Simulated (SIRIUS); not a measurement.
CoO

Input file:

```
{
  "control": {
    "processing_unit": "cpu",
    "std_evp_solver_name": "lapack",
    "gen_evp_solver_name": "lapack",
    "verbosity": 2,
    "print_forces": true,
    "ortho_rf": true,
    "use_second_variation": true,
    "rmt_max": 3.0,
    "num_bands_to_print": 21,
    "save_wf": true
  },
  "parameters": {
    "electronic_structure_method": "full_potential_lapwlo",
    "xc_functionals": ["XC_GGA_X_PBE", "XC_GGA_C_PBE"],
    "core_relativity": "dirac",
    "valence_relativity": "iora",
    "num_fv_states": 21,
    "smearing": "fermi_dirac",
    "smearing_width": 0.0018374661,
    "pw_cutoff": 24,
    "gk_cutoff": 4.62,
    "lmax_apw": 12,
    "lmax_rho": 8,
    "lmax_pot": 8,
    "num_mag_dims": 0,
    "auto_rmt": 0,
    "ngridk": [8, 8, 8],
    "shiftk": [0, 0, 0],
    "num_dft_iter": 80,
    "energy_tol": 1e-07,
    "density_tol": 1e-05,
    "use_symmetry": true
  },
  "settings": {"tol_ne": 1e-10},
  "iterative_solver": {"type": "exact"},
  "mixer": {"type": "anderson", "beta": 0.5, "max_history": 8},
  "unit_cell": {
    "lattice_vectors": [
      [-2.8497078274, 2.8497078274, 3.9821260564],
      [2.8497078274, -2.8497078274, 3.9821260564],
      [2.8497078274, 2.8497078274, -3.9821260564]
    ],
    "atom_types": ["Co", "O"],
    "atom_files": {"Co": "Co.json", "O": "O.json"},
    "atoms": {"Co": [[0.0, 0.0, 0.0]], "O": [[0.5, 0.5, 0.0]]}
  }
}
```

Command:

```sh
OMP_NUM_THREADS=1 sirius.scf --input=sirius_start.json --output=start.json
OMP_NUM_THREADS=1 sirius.scf --input=sirius.json --output=output.json --task=1
```

Below, planes, directions and counts refer to the conventional cell (a = 3.02 Å, b = 3.02 Å, c = 4.21 Å, α = 90.00°, β = 90.00°, γ = 90.00°).

Space group I4/mmm.

These are results of SIRIUS, Kohn-Sham DFT of a periodic cell, PBE, all-electron FP-LAPW, not measurements.

**Predict the electron density between the atoms.**

Co–O (2.11 Å): the density is about 0.42 e/Å³ at the midpoint.

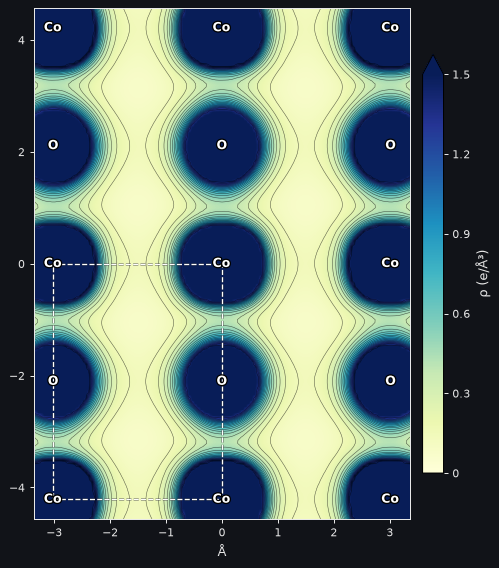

Computed electron density on the (100) plane of the conventional cell. 

Run time: the PBE single point behind this (2 atoms in its input) took 91 s on one thread of Arm Neoverse V1. The host was shared with other jobs.
